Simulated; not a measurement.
# Simulated XPS, UPS and emission spectra of CoSi, part 3 of 4

What would valence photoemission of CoSi look like, and what sets its shape?

What experiments report for this system:
- Band energy, maximum splitting of the lower double Weyl branches midway between Gamma and R: 0.4 eV (ARPES with photon energy varied along Gamma-R; single crystal by chemical vapour transport, cleaved along (001); 25 K; Splitting between two branches, not an energy relative to the Fermi level; taken from second-derivative intensity and EDCs). “Observation of Chiral Fermions with a Large Topological Charge and and Associated Fermi-Arc Surface States in CoSi”, 2018, arxiv:1809.01312.
- Band energy, flat band at Gamma, energy below the Fermi level: 5 meV (ARPES; single crystals from earlier work; Literature ARPES value; position relative to Fermi level possibly shifted by internal electron doping or correlation). Quoted in “Chirality locking charge density waves in a chiral crystal”, 2022, pmc:9133074.

DFT, PBEsol, plane-wave PAW, default files, scalar-relativistic (the session's first sound run).

So far. Step 3 (With LDA): No moment survives the cycle: this start ends non-magnetic. Step 4 (Antiparallel moments): Of the bands kept, 4 cross the Fermi level on this path, both spins counted.

The database entry behind the starting cell differs from later determinations by our own check (0.1 to 0.3 % short, probably kX units), so it need not match the best structure at ambient conditions.

## Step 5: With r²SCAN

This step: DFT, r2SCAN, plane-wave PAW, default files, scalar-relativistic.

The run is repeated with r²SCAN on the same cell, to see how much the levels hang on the functional.

input.yaml reads:

```yaml
crystal:
  lattice:
    - [4.438, 0.0, 0.0]
    - [0.0, 4.438, 0.0]
    - [0.0, 0.0, 4.438]
  atoms:
    - { symbol: Co, position: [0.86, 0.64, 0.36], spin: 2.0 }
    - { symbol: Co, position: [0.64, 0.36, 0.86], spin: 2.0 }
    - { symbol: Co, position: [0.36, 0.86, 0.64], spin: 2.0 }
    - { symbol: Co, position: [0.14, 0.14, 0.14], spin: 2.0 }
    - { symbol: Si, position: [0.157, 0.343, 0.657] }
    - { symbol: Si, position: [0.343, 0.657, 0.157] }
    - { symbol: Si, position: [0.657, 0.157, 0.343] }
    - { symbol: Si, position: [0.843, 0.843, 0.843] }
magnetization:
  spin_polarized: true
kpoints:
  mp_grid: { grid: [8, 8, 8] }
  band_path:
    path:
      - [[0.0, 0.0, 0.0], [0.0, 0.5, 0.0], [0.5, 0.5, 0.0], [0.0, 0.0, 0.0], [0.5, 0.5, 0.5], [0.0, 0.5, 0.0]]
      - [[0.5, 0.5, 0.5], [0.5, 0.5, 0.0], [0.5, 0.0, 0.0]]
    npoints: 12
scf:
  occupations: { method: fermi_dirac, width: 0.05 }
  n_extra_bands: 20
hamiltonian:
  xc: r2scan
  pseudopotentials: { kind: paw }
output:
  forces: true
  stress: true
  dos:
    projected: true
    de: 0.05
    e_range: [-28, 12]
    nscf_kmesh: { grid: [12, 12, 12] }
  fatbands: true
```

Launch:

```
> dft run input.yaml --threads 4 --pin off --max-ram 8192MiB --backend cpu --events-out ev --progress --plain --runs-dir out
```

Numbers of over 12 decimals in the logs are rounded to 6 here.

Log:

```text
[...]
Crystal: 8 atoms, lattice volume = 87.410 Å³
Basis set: ecut = 500 eV, 2205 PW (Γ), exchange–correlation on 144×144×144 points (64 copies of the dense FFT grid, shifted against one another)
Bands: 62, of which v1, the nominal top of the filled ones, is band 42 counted from 1 (41 counted from 0)
Symmetry: 12 space group operations
[...]
k-points: 45 of 512 (time reversal used)
[...]
Starting moments: Σ|m| = 8 μB on 4 of 8 sites
[...]
SCF iter   1: F=—  HF=-23078.031452 eV  |F-HF|=—  |Δ(HF+E_count)|=         —  Δρ=7.15e-2 (↑7.15e-2 ↓3.86e-2)  dr2=4.61e0  dr2_τ=8.05e-2  dr2_m=8.40e-1  M=4.876 μB ∫|m|=6.840 μB  β_m=0.77  ethr=3.10e-3  ⟨swp⟩=5.9  Hψ=22775  notcnv=0  defer=191
[...]
SCF iter  23: F=-23086.226004 eV  HF=-23086.226004 eV  |F-HF|=2.18e-10  |Δ(HF+E_count)|=  8.48e-10  Δρ=2.96e-7 (↑2.96e-7 ↓2.43e-7)  dr2=8.76e-11  dr2_τ=2.72e-12  dr2_m=1.57e-11  M=-0.000 μB ∫|m|=0.000 μB  ethr=3.18e-12  ⟨swp⟩=2.3  Hψ=9788  notcnv=0
SCF 1 converged in 23 iterations: F = -23086.226004 eV  dr2 = 8.76e-11
[...]
this state was not tested for a lower state beside it, because the mixer in use, unlike msr1, does not test its closes by its own steps (another_mixer; see scf.mixing.algorithm and scf.lower_state_search)
[...]
SCF converged after 23 iterations
Magnetization: -0.0000 μB (42.0000 up, 42.0000 down)
Absolute magnetization: 0.0000 μB (∫|ρ↑−ρ↓|, with the PAW one-centre terms)
[...]
Per-site moments (μB) at R_I (Å): [(-3.755075339497349e-6, 0.941734), (-3.755075339123909e-6, 0.941734), (-3.755075339454905e-6, 0.941734), (-3.755075339548899e-6, 0.941734), (2.1467982436639293e-7, 0.941734), (2.1467982405442802e-7, 0.941734), (2.1467982404853992e-7, 0.941734), (2.14679824422961e-7, 0.941734)]
Free energy (F): -23086.226004 eV
[...]
Internal energy: -23086.212903 eV  (E = F + TS)
E sigma→0 (E₀):  -23086.219453 eV
Entropy (-TS):   -0.013101 eV (-1.638 meV/atom)
Fermi energy:    16.569577 eV
[...]
--- Forces (eV/Å), atoms counted from 1 ---
  atom   1  Co    -0.13101299     0.13101299    -0.13101299
  atom   2  Co     0.13101299    -0.13101299    -0.13101299
  atom   3  Co    -0.13101299    -0.13101299     0.13101299
  atom   4  Co     0.13101299     0.13101299     0.13101299
  atom   5  Si     0.02449901    -0.02449901     0.02449901
  atom   6  Si    -0.02449901     0.02449901     0.02449901
  atom   7  Si     0.02449901     0.02449901    -0.02449901
  atom   8  Si    -0.02449901    -0.02449901    -0.02449901
  max |Σ_I F_I| component: 1.32e-16 eV/Å
--- Stress (GPa, compression-positive) ---
       -7.635925      -0.000000       0.000000
       -0.000000      -7.635925       0.000000
        0.000000      -0.000000      -7.635925
  P = ⅓ Tr σ = -7.6359 GPa (-76.359 kbar)
--- Band table (eV; the first three rows and the last of 90) ---
  k-point 0 ↑: bands = [... 38 lower, 15.6868, 15.6868, 16.5172, 16.5172, 16.5172, 19.1917, 19.1917, 19.1917, ... 16 higher]
  k-point 1 ↑: bands = [... 38 lower, 15.6875, 15.7197, 16.3178, 16.4747, 16.8172, 18.6594, 18.7907, 19.0905, ... 16 higher]
  k-point 2 ↑: bands = [... 38 lower, 15.6962, 15.8299, 16.1663, 16.3528, 17.2725, 18.2655, 18.2834, 18.5572, ... 16 higher]
  k-point 44 ↓: bands = [... 38 lower, 15.2352, 15.2352, 16.3311, 16.3311, 16.3311, 16.3311, 22.2718, 22.2718, ... 16 higher]
```

It took 2.6 min on 4 threads of Arm Neoverse V2, shared host; peak memory 1.2 GiB; 10 min of CPU time.

This step gave:

```yaml
free_energy: -23086.2260 eV
energy_at_zero_smearing: -23086.2195 eV
smearing_term_ts: 0.01310 eV
fermi_energy: 16.57 eV
symmetry_operations: 12
pressure: -7.636 GPa
share_of_occupied_states_in_no_projected_shell: 0.0213 of the occupied states in the window
dos_at_the_fermi_level: 0.599 states/eV/cell
```

The electronic bands at the labelled points (eV, zero at the Fermi level; # counts the bands kept):

```tsv
point	up #25	up #26	up #27	up #28	down #25	down #26	down #27	down #28
Γ	-0.05	-0.05	-0.05	2.62	-0.05	-0.05	-0.05	2.62
X	-0.52	-0.52	0.99	0.99	-0.52	-0.52	0.99	0.99
M	-0.08	-0.08	0.58	0.58	-0.08	-0.08	0.58	0.58
Γ	-0.05	-0.05	-0.05	2.62	-0.05	-0.05	-0.05	2.62
R	-0.24	-0.24	-0.24	-0.24	-0.24	-0.24	-0.24	-0.24
X	-0.52	-0.52	0.99	0.99	-0.52	-0.52	0.99	0.99
jump to R	-0.24	-0.24	-0.24	-0.24	-0.24	-0.24	-0.24	-0.24
M	-0.08	-0.08	0.58	0.58	-0.08	-0.08	0.58	0.58
X1	-0.52	-0.52	0.99	0.99	-0.52	-0.52	0.99	0.99
```

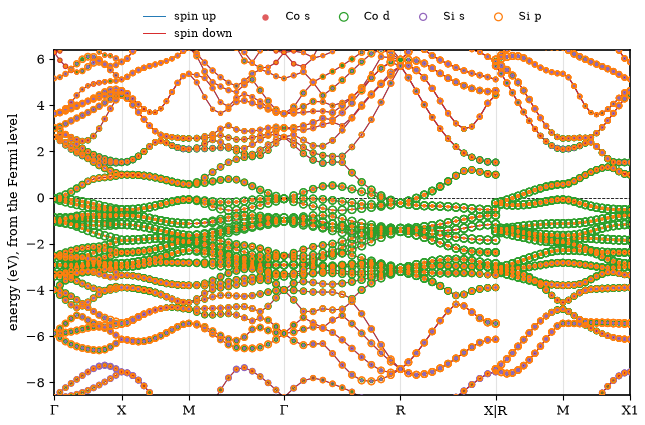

Electronic bands along the path; the two colours are the two spins; dots are coloured as in the legend, and their area grows with the weight.

The DOS has structure finer than the step of the table below, so its rows give means over 2 eV, whole bins alone (the curve runs from -15.9 to 9.78 eV). Peaks (eV: height): total -3.3: 11.4, -2.9: 20.9, -1.4: 12.3, -0.3: 10.4; Co 3d -3.3: 7.89, -2.9: 15.9, -1.4: 11.6, -0.3: 9.20; Si 3p -5.3: 2.52, -4.2: 3.03, -3.3: 2.41, -2.9: 3.12; Si 3s -11.2: 1.01, -9.6: 1.07, 2.3: 0.983, 3.1: 0.712; Co 4s 3.2: 0.590, 4.3: 0.621, 4.9: 0.754, 8.4: 0.613.

* holds the states left over by the projection beside any projected weight of its own. The DOS by E, zero at the Fermi level; means over each step; values in states/eV/cell:

```tsv
E (eV)	total	Co 3d	Si 3p	Si 3s	Co 4s	Co 4p*
-14	0.349	0.00202	0.0473	0.159	0.140	0.00116
-12	1.18	0.0324	0.308	0.606	0.225	0.0120
-10	1.37	0.126	0.481	0.624	0.120	0.0175
-8	1.50	0.268	0.573	0.514	0.119	0.0205
-6	2.70	0.755	1.48	0.215	0.206	0.0428
-4	5.50	3.39	1.58	0.221	0.146	0.166
-2	10.3	8.97	0.864	0.0828	0.0939	0.307
0	4.36	3.66	0.492	0.0865	0.0328	0.0888
2	3.08	1.40	0.876	0.512	0.147	0.148
4	3.66	0.746	1.45	0.472	0.519	0.477
6	3.02	0.283	1.30	0.198	0.419	0.820
8	3.15	0.162	0.974	0.100	0.393	1.52
```

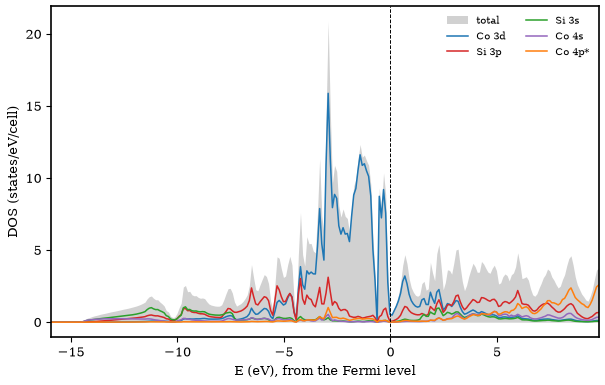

DOS against E.

This run's widths, added to any smearing of the DOS itself: Gaussian 0.2 eV, Lorentzian 0.05 eV plus 0.03 an eV of depth. Table of intensity by binding energy, zero at the Fermi level; values in % of the maximum within 13 eV:

```tsv
binding energy (eV)	21.2 eV	40.8 eV	100 eV	1486.7 eV	9251.7 eV
0	12.1	12.5	12.5	12.2	8.99
2	55.7	57.8	58.3	55.8	31.9
4	31.9	29.4	28.6	31.0	47.0
6	13.9	10.5	9.33	14.0	55.0
8	7.14	5.19	3.84	10.8	64.0
10	4.83	3.28	2.09	8.39	57.6
12	-	2.95	1.54	9.75	78.6
14	-	0.934	0.458	3.71	35.0
```

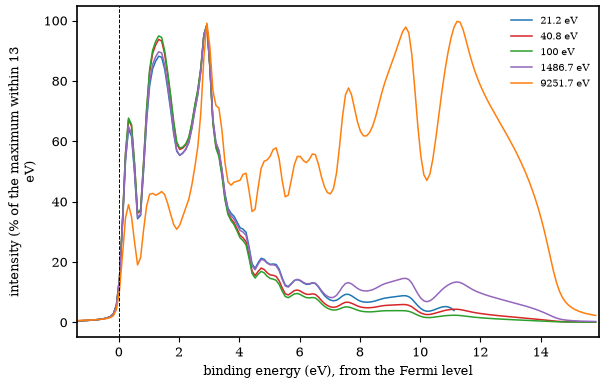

Intensity against binding energy.

Spectra as before, but with a recipe of its own (widths, and in some runs the light), which changes peak heights and what is resolved: Gaussian 0.2 eV, Lorentzian 0.05 eV plus 0.03 times the binding energy, linear light, analyser at 0°, Fermi edge at 300 K; some photon energies differ too.

The two runs compared:

```tsv
quantity	this run	base run	difference
DOS at the Fermi level (states/eV/cell)	0.599	0.6927	-0.0937
```

No moment survives the cycle: this start ends non-magnetic.

## Step 6: Without spin

This step: DFT, PBEsol, plane-wave PAW, default files, scalar-relativistic.

Switching spin off shows what the exchange splitting does.

input.yaml, the sections that differ from step 5:

```yaml
crystal:
  lattice:
    - [4.438, 0.0, 0.0]
    - [0.0, 4.438, 0.0]
    - [0.0, 0.0, 4.438]
  atoms:
    - { symbol: Co, position: [0.86, 0.64, 0.36] }
    - { symbol: Co, position: [0.64, 0.36, 0.86] }
    - { symbol: Co, position: [0.36, 0.86, 0.64] }
    - { symbol: Co, position: [0.14, 0.14, 0.14] }
    - { symbol: Si, position: [0.157, 0.343, 0.657] }
    - { symbol: Si, position: [0.343, 0.657, 0.157] }
    - { symbol: Si, position: [0.657, 0.157, 0.343] }
    - { symbol: Si, position: [0.843, 0.843, 0.843] }
hamiltonian:
  xc: pbesol
  pseudopotentials: { kind: paw }
# kpoints, scf, output: as in step 5
# magnetization: removed
```

Log:

```text
[...]
Crystal: 8 atoms, lattice volume = 87.410 Å³
Basis set: ecut = 420 eV, 1743 PW (Γ), exchange–correlation on 60×60×60 points (8 copies of the dense FFT grid, shifted against one another)
Bands: 62, of which v1, the nominal top of the filled ones, is band 42 counted from 1 (41 counted from 0)
Symmetry: 12 space group operations
[...]
k-points: 45 of 512 (time reversal used)
[...]
SCF iter   1: F=—  HF=-22863.709441 eV  |F-HF|=—  |Δ(HF+E_count)|=         —  Δρ=1.68e-2  dr2=1.13e-1  ethr=1.77e-3  ⟨swp⟩=5.8  Hψ=11532  notcnv=0  defer=124
[...]
SCF iter   7: F=-22863.686803 eV  HF=-22863.686803 eV  |F-HF|=9.37e-9  |Δ(HF+E_count)|=   1.90e-8  Δρ=2.70e-6  dr2=7.03e-9  ethr=1.19e-10  ⟨swp⟩=9.6  Hψ=11840  notcnv=0
SCF 1 converged in 7 iterations: F = -22863.686803 eV  dr2 = 7.03e-9
[...]
SCF converged after 7 iterations
Free energy (F): -22863.686803 eV
[...]
Internal energy: -22863.672544 eV  (E = F + TS)
E sigma→0 (E₀):  -22863.679674 eV
Entropy (-TS):   -0.014259 eV (-1.782 meV/atom)
Fermi energy:    16.525157 eV
[...]
--- Forces (eV/Å), atoms counted from 1 ---
  atom   1  Co    -0.13085492     0.13085492    -0.13085492
  atom   2  Co     0.13085492    -0.13085492    -0.13085492
  atom   3  Co    -0.13085492    -0.13085492     0.13085492
  atom   4  Co     0.13085492     0.13085492     0.13085492
  atom   5  Si     0.04022937    -0.04022937     0.04022937
  atom   6  Si    -0.04022937     0.04022937     0.04022937
  atom   7  Si     0.04022937     0.04022937    -0.04022937
  atom   8  Si    -0.04022937    -0.04022937    -0.04022937
  max |Σ_I F_I| component: 1.11e-16 eV/Å
--- Stress (GPa, compression-positive) ---
       -7.178774      -0.000000       0.000000
       -0.000000      -7.178774       0.000000
        0.000000       0.000000      -7.178774
  P = ⅓ Tr σ = -7.1788 GPa (-71.788 kbar)
--- Band table (eV; the first three rows and the last of 45) ---
  k-point 0: bands = [... 38 lower, 15.7214, 15.7214, 16.4822, 16.4822, 16.4822, 18.9715, 18.9715, 18.9715, ... 16 higher]
  k-point 1: bands = [... 38 lower, 15.7214, 15.7508, 16.2928, 16.4383, 16.7752, 18.4794, 18.6236, 18.9500, ... 16 higher]
  k-point 2: bands = [... 38 lower, 15.7286, 15.8366, 16.1613, 16.3136, 17.2218, 18.1337, 18.1521, 18.4165, ... 16 higher]
  k-point 44: bands = [... 38 lower, 15.2633, 15.2633, 16.2776, 16.2776, 16.2776, 16.2776, 21.8086, 21.8086, ... 16 higher]
```

Run time: 33 s. Hardware: 4 threads; peak memory 0.65 GiB; 2.2 min of CPU time.

Numbers from this step:

```
free energy                                    : -22863.6868 eV
energy at zero smearing                        : -22863.6797 eV
smearing term TS                               : 0.01426 eV
Fermi energy                                   : 16.53 eV
pressure                                       : -7.179 GPa
share of occupied states in no projected shell : 0.0209 of the occupied states in the window
DOS at the Fermi level                         : 0.6927 states/eV/cell
```

Electronic bands along the path, in eV, zero at the Fermi level; # counts the bands kept:

```tsv
point	#23	#24	#25	#26	#27	#28	#29	#30
Γ	-0.80	-0.80	-0.04	-0.04	-0.04	2.45	2.45	2.45
X	-0.70	-0.70	-0.51	-0.51	0.96	0.96	1.44	1.44
M	-1.04	-1.04	-0.06	-0.06	0.54	0.54	1.96	1.96
Γ	-0.80	-0.80	-0.04	-0.04	-0.04	2.45	2.45	2.45
R	-1.26	-1.26	-0.25	-0.25	-0.25	-0.25	5.29	5.29
X	-0.70	-0.70	-0.51	-0.51	0.96	0.96	1.44	1.44
jump to R	-1.26	-1.26	-0.25	-0.25	-0.25	-0.25	5.29	5.29
M	-1.04	-1.04	-0.06	-0.06	0.54	0.54	1.96	1.96
X1	-0.70	-0.70	-0.51	-0.51	0.96	0.96	1.44	1.44
```

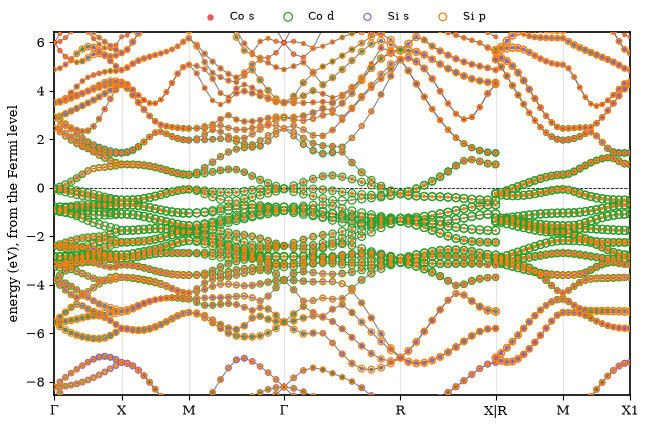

Electronic bands along the path; dots are coloured as in the legend, and their area grows with the weight.

Of the bands kept, 2 cross the Fermi level on this path.

## Step 7: Another set of PAW files

This step: DFT, PBEsol, plane-wave PAW, JTH files, scalar-relativistic.

Other PAW files test how much hangs on the potentials.

input.yaml, the sections that differ from step 6:

```yaml
crystal:
  lattice:
    - [4.438, 0.0, 0.0]
    - [0.0, 4.438, 0.0]
    - [0.0, 0.0, 4.438]
  atoms:
    - { symbol: Co, position: [0.86, 0.64, 0.36], spin: 2.0 }
    - { symbol: Co, position: [0.64, 0.36, 0.86], spin: 2.0 }
    - { symbol: Co, position: [0.36, 0.86, 0.64], spin: 2.0 }
    - { symbol: Co, position: [0.14, 0.14, 0.14], spin: 2.0 }
    - { symbol: Si, position: [0.157, 0.343, 0.657] }
    - { symbol: Si, position: [0.343, 0.657, 0.157] }
    - { symbol: Si, position: [0.657, 0.157, 0.343] }
    - { symbol: Si, position: [0.843, 0.843, 0.843] }
magnetization:
  spin_polarized: true
hamiltonian:
  xc: pbesol
  pseudopotentials: { kind: paw, source: jth }
# kpoints, scf, output: as in step 6
```

Log:

```text
Error: inconsistent input (hamiltonian.pseudopotentials.source, hamiltonian.xc, hamiltonian.pseudopotentials.xc_functional): this build's library has no table of `source: jth` for `kind: paw` and the PBEsol files: it has one for `kind: paw` and the PBE files, or for `kind: paw` and the LDA files. Leave `source` out
```

Run time: 0.02 s. Hardware: 4 threads; peak memory 0.037 GiB.

The program refused the input before any cycle.

The program's message: “Error: inconsistent input (hamiltonian.pseudopotentials.source, hamiltonian.xc, hamiltonian.pseudopotentials.xc_functional): this build's library has no table of `source: jth` for `kind: paw` and the …”

## Step 8: Other settings

This step: DFT, PBEsol, plane-wave PAW, default files, scalar-relativistic; changed: kpoints.mp_grid.grid = [6, 6, 6], scf.algorithm = "direct_min".

Other settings are tried.

input.yaml, the sections that differ from step 7:

```yaml
kpoints:
  mp_grid: { grid: [6, 6, 6] }
scf:
  occupations: { method: fermi_dirac, width: 0.05 }
  n_extra_bands: 20
  algorithm: direct_min
hamiltonian:
  xc: pbesol
  pseudopotentials: { kind: paw }
output:
  forces: true
  stress: true
  dos:
    projected: true
    de: 0.05
    e_range: [-28, 12]
    nscf_kmesh: { grid: [12, 12, 12] }
# crystal, magnetization: as in step 7
```

Log:

```text
[...]
Crystal: 8 atoms, lattice volume = 87.410 Å³
Basis set: ecut = 420 eV, 1743 PW (Γ), exchange–correlation on 60×60×60 points (8 copies of the dense FFT grid, shifted against one another)
Bands: 62, of which v1, the nominal top of the filled ones, is band 42 counted from 1 (41 counted from 0)
Symmetry: 12 space group operations
[...]
k-points: 24 of 216 (time reversal used)
[...]
Starting moments: Σ|m| = 8 μB on 4 of 8 sites
[...]
iter 1 solved again at ethr=9.11e-3 eV; its pass at ethr=1.00e-1 eV (dr2=7.65e0 eV) is discarded
[...]
SCF iter  12: F=-22863.686761 eV  HF=-22863.686761 eV  |F-HF|=3.62e-9  |Δ(HF+E_count)|=  5.82e-10  Δρ=1.43e-6 (↑1.01e-6 ↓1.43e-6)  dr2=3.61e-9  dr2_m=5.38e-11  M=-0.000 μB ∫|m|=0.000 μB  ethr=2.32e-12 (applied; sched 1.00e-12)  ⟨swp⟩=3.0  Hψ=5694  notcnv=0
SCF 1 converged in 12 iterations: F = -22863.686761 eV  dr2 = 3.61e-9
  Residual-converged pass: ⟨swp⟩=2.0  Hψ=3519  notcnv=0  max |occ|·‖R‖ = 6.6e-6 eV (tolerance 6.7e-6 eV)  dr2=3.66e-9  dr2_m=5.59e-11  dr2_onsite=9.51e-10  max |Δocc| = 1.8e-11
[...]
SCF converged after 12 iterations
Magnetization: -0.0000 μB (42.0000 up, 42.0000 down)
Absolute magnetization: 0.0000 μB (∫|ρ↑−ρ↓|, with the PAW one-centre terms)
[...]
Per-site moments (μB) at R_I (Å): [(-1.4036361254787848e-6, 0.941734), (-1.4036361252846497e-6, 0.941734), (-1.4036361254071235e-6, 0.941734), (-1.4036361253853768e-6, 0.941734), (3.6200054351944036e-7, 0.941734), (3.6200054366019283e-7, 0.941734), (3.620005436165029e-7, 0.941734), (3.620005437687601e-7, 0.941734)]
Free energy (F): -22863.686761 eV
[...]
Internal energy: -22863.672372 eV  (E = F + TS)
E sigma→0 (E₀):  -22863.679567 eV
Entropy (-TS):   -0.014389 eV (-1.799 meV/atom)
Fermi energy:    16.529770 eV
[...]
--- Forces (eV/Å), atoms counted from 1 ---
  atom   1  Co    -0.13067255     0.13067255    -0.13067255
  atom   2  Co     0.13067255    -0.13067255    -0.13067255
  atom   3  Co    -0.13067255    -0.13067255     0.13067255
  atom   4  Co     0.13067255     0.13067255     0.13067255
  atom   5  Si     0.03980177    -0.03980177     0.03980177
  atom   6  Si    -0.03980177     0.03980177     0.03980177
  atom   7  Si     0.03980177     0.03980177    -0.03980177
  atom   8  Si    -0.03980177    -0.03980177    -0.03980177
  max |Σ_I F_I| component: 1.53e-16 eV/Å
--- Stress (GPa, compression-positive) ---
       -7.180272      -0.000000       0.000000
       -0.000000      -7.180272      -0.000000
       -0.000000       0.000000      -7.180272
  P = ⅓ Tr σ = -7.1803 GPa (-71.803 kbar)
--- Band table (eV; the first three rows and the last of 48) ---
  k-point 0 ↑: bands = [... 38 lower, 15.7212, 15.7212, 16.4825, 16.4825, 16.4825, 18.9717, 18.9717, 18.9717, ... 16 higher]
  k-point 1 ↑: bands = [... 38 lower, 15.7221, 15.7973, 16.2420, 16.4051, 16.9208, 18.3396, 18.4641, 18.7478, ... 16 higher]
  k-point 2 ↑: bands = [... 38 lower, 15.7477, 15.8293, 16.0958, 16.2006, 17.3541, 17.8724, 18.0072, 18.1900, ... 16 higher]
  k-point 23 ↓: bands = [... 38 lower, 15.2635, 15.2635, 16.2776, 16.2776, 16.2776, 16.2776, 21.8087, 21.8087, ... 16 higher]
```

The job ended after 88 s (4 threads; peak memory 0.93 GiB).

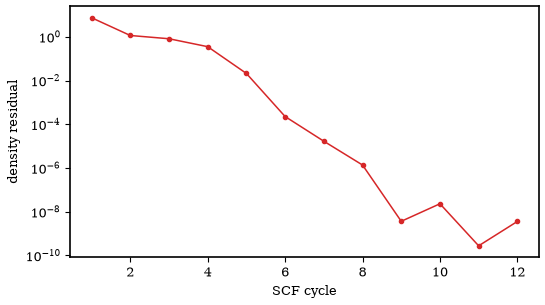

Residual by cycle in this run.

The setting was moved on purpose (kpoints.mp_grid.grid = [6, 6, 6] and scf.algorithm = "direct_min"), yet the run converged, and its energy lies within 1 meV an atom of the base run's, at the same geometry.

Side by side:

```tsv
quantity	this run	sound run	difference
free energy (eV)	-22863.69	-22863.69	4.2e-5
energy at zero smearing (eV)	-22863.68	-22863.68	1.1e-4
smearing term TS (eV)	0.014389	0.014259	1.3e-4
Fermi energy (eV)	16.530	16.525	0.00460
gap by band count (eV)	-0.20483	-0.20467	-1.5e-4
magnetization (μB)	-2.317e-6	-2.838e-8	-2.3e-6
absolute magnetization (μB)	9.238e-6	1.026e-6	8.2e-6
pressure (GPa)	-7.1803	-7.1787	-0.00160
DOS at the Fermi level (states/eV/cell)	0.6936	0.6927	9.0e-4
```

(Part 3 of 4 ends here.)

[Logs are printed without paths, hosts, clocks, repeated set-up lines and the standing remarks that a program may print on its own settings, such as how far it seeks lower states.]

[Hosts, paths, dates, database ids (printed as entryN), source tags and the programs' standing remarks are cut or masked in the printed files.]

[Maps of the electrostatic potential energy from the program leave out the sawtooth potential of an applied field or a dipole correction, so their vacuum need not be flat; work functions include it.]

[Peak lists hold at most the 14 tallest peaks of each spectrum; further lines can be left out.]
